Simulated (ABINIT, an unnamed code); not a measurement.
# BaTe (Fm-3m): Bethe-Salpeter spectra with ABINIT, part 3 of 3

Wanted: excitons and ε₂ of BaTe (Fm-3m), with cost.

ABINIT 10.8.3.22 (patched build) and the unnamed code; PBE and many-body steps on it, plane waves. Known limits of the many-body steps: not at the basis limit; exchange with frozen shells missing; no spin-orbit coupling; coarse k mesh; bindings not settled in the k mesh.

So far. Step 13 (Empty states on the mesh, 4×4×4 mesh, 27 bands): On this mesh the gap is 1.631 eV.

The database entry behind the starting cell differs from later determinations by our own check (about 0.2 % short), so it need not match the best structure at ambient conditions.

## (15) Negative scissors

Level of this step: Bethe-Salpeter equation on PBE with a scissors shift, plane waves, norm-conserving pseudopotentials (ABINIT).

The input, run.abi:

```
acell 3*1.0 Angstrom
rprim 
  -0.000000000000 3.493000000000 3.493000000000
  3.493000000000 -0.000000000000 3.493000000000
  3.493000000000 3.493000000000 -0.000000000000
ntypat 2
znucl 56 52
natom 2
typat 1 2
xred 
  0.000000000000 0.000000000000 0.000000000000
  0.500000000000 0.500000000000 0.500000000000
pp_dirpath "pseudos"
pseudos "Ba.upf, Te.upf"
ecut 34
ngkpt 2 2 2
nshiftk 1
shiftk 0 0 0
kptopt 1
chksymbreak 0
istwfk *1
occopt 1
irdwfk 1
optdriver 99
bs_calctype 1
mbpt_sciss -3.0 eV
bs_loband 11
nband 17
bs_exchange_term 1
bs_coulomb_term 11
bs_coupling 0
bs_algorithm 1
bs_freq_mesh 0 2 0.05 eV
zcut 0.15 eV
ecuteps 3.6
ecutwfn 17
inclvkb 2
irdscr 1
indata_prefix "in"
outdata_prefix "out"
tmpdata_prefix "tmp"
```

On the command line:

```
> abinit run.abi > log
```

Numbers of over 12 decimals in the logs are rounded to 6 here.

Log:

```text
.Version 10.8.3.22 of ABINIT. v10.8.2 released Aug 2026.

 Symmetries : space group Fm -3 m (#225); Bravais cF (face-center cubic)
================================================================================
 Values of the parameters that define the memory need of the present run
     intxc =       0    ionmov =       0      iscf =       7    lmnmax =       6
     lnmax =       6     mgfft =      36  mpssoang =       3    mqgrid =    3001
     natom =       2  nloc_mem =       1    nspden =       1   nspinor =       1
    nsppol =       1      nsym =      48    n1xccc =    2501    ntypat =       2
    occopt =       1   xclevel =       2
-    mband =          17        mffmem =           1         mkmem =           3
       mpw =        1964          nfft =       46656          nkpt =           3
================================================================================
  Rough estimation (10% accuracy) of disk space for files :
================================================================================

--------------------------------------------------------------------------------
------------- Echo of variables that govern the present computation ------------
--------------------------------------------------------------------------------
 -outvars: echo values of preprocessed input variables --------
            acell      1.8897261259E+00  1.8897261259E+00  1.8897261259E+00 Bohr

     bs_algorithm           1
     bs_freq_mesh      0.00000000E+00  7.34986444E-02  1.83746611E-03 Hartree
        bs_loband          11
      chksymbreak           0
             ecut      1.70000000E+01 Hartree
          ecuteps      3.60000000E+00 Hartree
          ecutwfn      1.70000000E+01 Hartree
-          fftalg         112
           irdscr           1
[...]
Calculating epsilon_Macro(q-->0,w), along the following directions:
 q = (  1.213073  0.000000  0.000000) [r.l.u.]
 q = (  0.000000  1.213073  0.000000) [r.l.u.]
 q = (  0.000000  0.000000  1.213073) [r.l.u.]
 q = (  0.000000  1.050552  1.050552) [r.l.u.]
 q = (  1.050552  0.000000  1.050552) [r.l.u.]
 q = (  1.050552  1.050552  0.000000) [r.l.u.]
 Number of electrons calculated from density =   25.8915; Expected =   26.0000
 average of density, n =  0.045013
 r_s =    1.7439
 omega_plasma =   20.4655 [eV]

. Writing resonant excitonic Hamiltonian on file out_BSR; file size=   0.00 [Gb].
 Direct diagonalization of the resonant excitonic Hamiltonian, Matrix size= 96
. Using LAPACK sequential version.
 Excitonic eigenvalues in eV up to n=   32
  -0.32938  -0.31704  -0.29958  -0.23030  -0.01039   0.04836   0.05092   0.06181
   0.07906   0.10173   0.10364   0.10588   0.11049   0.12107   0.16058   0.71191
   0.74632   0.79433   0.84770   0.89095   0.91371   1.55590   1.55602   1.56829
   1.60801   1.62838   1.62938   1.76915   1.77129   1.77390   1.78264   1.78786

 First excitonic eigenvalue=   -0.33 [eV]
 Last  excitonic eigenvalue=    4.31 [eV]

 GW  direct gap       0.00  0.00 [eV]
 EXC direct gap       0.01  0.00 [eV]
 EXC binding energy  -0.01  0.00 [eV]

 Excitonic eigenvalues up to the GW energy gap [eV]

 Macroscopic dielectric function:
 omega [eV] <KS_RPA_nlf>  <GW_RPA_nlf>  <BSE>
   0.0000  11.4335   0.0000 -16.9628   0.0000  34.4881   0.0000
   0.0500  11.4379   0.0264 -13.2446  -8.2001  32.1952   7.5972
   0.1000  11.4508   0.0530  -6.3916 -10.5783  26.1856  12.1894
[...]
0.4000  11.7193   0.2274  -0.6301  -2.3556  19.1112   3.2371
   0.4500  11.7987   0.2611  -1.1509  -2.2011  20.2828   3.7083

 Writing KS-RPA macroscopic dielectric function without local fields to file: out_RPA_NLF_MDF
 Writing GW-RPA macroscopic dielectric function without local fields to file: out_GW_NLF_MDF
 Writing EXC Macroscopic dielectric function to file: out_EXC_MDF

--- !ERROR
message: |
    The integral of the imaginary of dielectric function is negative !!!

--- from the log ---
The integral of the imaginary of dielectric function is negative !!!
```

The run stopped with an error.

The program's words: The integral of the imaginary of dielectric function is negative !!!

The fault put into this input: negative scissors.

## (16) The runs together

| run | mesh | transitions | broadening (eV) | direct gap (eV) | lowest state (eV) | binding (eV) | mesh cell's term (eV) | tallest peak (eV) | height |
| --- | --- | --- | --- | --- | --- | --- | --- | --- | --- |
| excitons | 2×2×2 | 144 | 0.15 | 2.999 | 2.678 | 0.321 | 0.406 | 2.75 | 33.6 |
| triplet (no exchange term) | 2×2×2 | 144 | 0.15 | 2.999 | 2.557 | 0.442 | 0.406 | - | - |
| beyond Tamm-Dancoff | 2×2×2 | 144 | 0.15 | 2.999 | 2.680 | 0.319 | 0.406 | 2.75 | 30.9 |
| RPA with local fields (no direct term) | 2×2×2 | 144 | 0.15 | 2.999 | - | - | - | 4.10 | 26.9 |
| model screening | 2×2×2 | 144 | 0.15 | 2.999 | - | - | 0.770 | 2.45 | 30.5 |
| denser, shifted k mesh (4×4×4) | 4×4×4 | 1152 | 0.15 | 3.071 | - | - | 0.385 | 5.10 | 8.47 |
| denser, shifted k mesh (4×4×4) | 4×4×4 | 1152 | 0.15 | 3.071 | - | - | 0.385 | 5.10 | 8.47 |

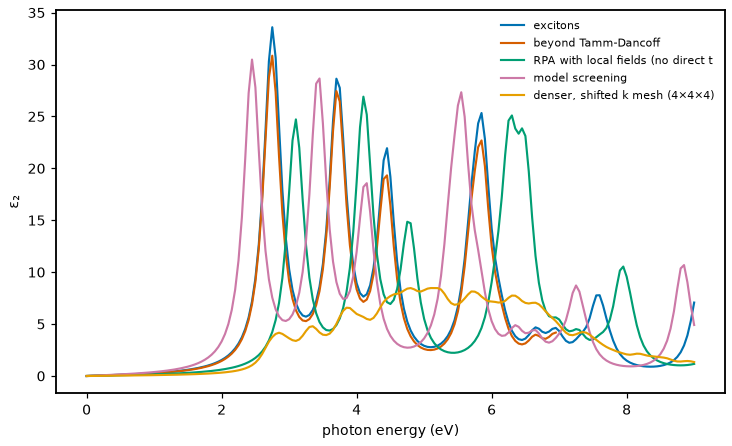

The spectra of the runs.

## (17) Results

```
excitons                               : lowest state 2.678 eV (not settled in the k mesh)
triplet (no exchange term)             : lowest state 2.557 eV (not settled in the k mesh)
beyond Tamm-Dancoff                    : lowest state 2.680 eV (not settled in the k mesh)
RPA with local fields (no direct term) : tallest peak 4.1 eV
model screening                        : tallest peak 2.5 eV
denser, shifted k mesh (4×4×4)         : tallest peak 5.1 eV
denser, shifted k mesh (4×4×4)         : tallest peak 5.1 eV
```

**Reading.** On the 2×2×2 mesh the lowest exciton lies at 2.678 eV, 0.321 eV below the direct gap; one cell of the mesh carries a screened Coulomb term of 0.41 eV, so this binding is not shown settled. Triplet (no exchange term), against «excitons (2×2×2)»: the lowest state moves by −0.121 eV (keys changed: bs_exchange_term and bs_freq_mesh). Triplets are dark. Beyond Tamm-Dancoff, against «excitons (2×2×2)»: the lowest state stays within 0.01 eV (keys changed: bs_coupling and bs_freq_mesh). RPA with local fields (no direct term), against «excitons (2×2×2)»: the tallest peak goes from 2.75 eV to 4.10 eV (keys changed: bs_coulomb_term, bs_algorithm, bs_haydock_niter and bs_haydock_tol). Model screening, against «excitons (2×2×2)»: the tallest peak goes from 2.75 eV to 2.45 eV (keys changed: bs_coulomb_term, bs_algorithm, irdscr, mdf_epsinf, irdden, bs_haydock_niter and bs_haydock_tol). Denser, shifted k mesh (4×4×4), against «model screening (2×2×2)»: the tallest peak goes from 2.45 eV to 5.10 eV (keys changed: ngkpt, shiftk, kptopt and ecuteps). Denser, shifted k mesh (4×4×4), against «denser, shifted k mesh (4×4×4)»: the tallest peak stays. For «beyond Tamm-Dancoff» the program prints the energy to 0.01 eV alone, so further digits and smaller shifts mean nothing. A rigid shift treats all transitions alike. In the G0W0 table the openings from the upper filled bands to the empty bands at the same k run from +1.04 to +1.78 eV (median +1.33), where the shift is +1.08 eV, so peaks stand off by such differences. Lines within a few meV of each other can be one level split by numerical noise, or distinct levels. Screening is static and electronic alone, and only transitions inside the band window count. The 2×2×2 mesh is coarse for this cell, which bears on the long-range parts of exchange and screening. The norm-conserving file of at least one element keeps a d shell over frozen s and p shells of the same row. Exchange with those shells is missing from the self-energy, an error of 0.3 to 0.9 eV in cases checked, whose sign depends on which edge lies on those atoms. The many-body steps are scalar-relativistic: spin-orbit coupling is not in them.

[Paths, hosts, dates, memory and timing lines, banners, echoed tables and standing remarks are left out of the program output.]

[Logs are printed without paths, hosts, clocks, repeated set-up lines and the standing remarks that a program may print on its own settings, such as how far it seeks lower states.]

[Runs of the session that timed out or met a known fault of the program may be left out.]

[Hosts, paths, dates, database ids (printed as entryN), source tags and the programs' standing remarks are cut or masked in the printed files.]

[G0W0 gaps are taken among the corrected bands and points alone; a level outside them can change the order at an edge.]

[Where the unnamed code stands beside ABINIT at settings called matched, ABINIT's density can come from a denser mesh and the files from another edition; pairs whose starting gaps differed by over 0.03 eV were left out, so agreement reads better than it is.]
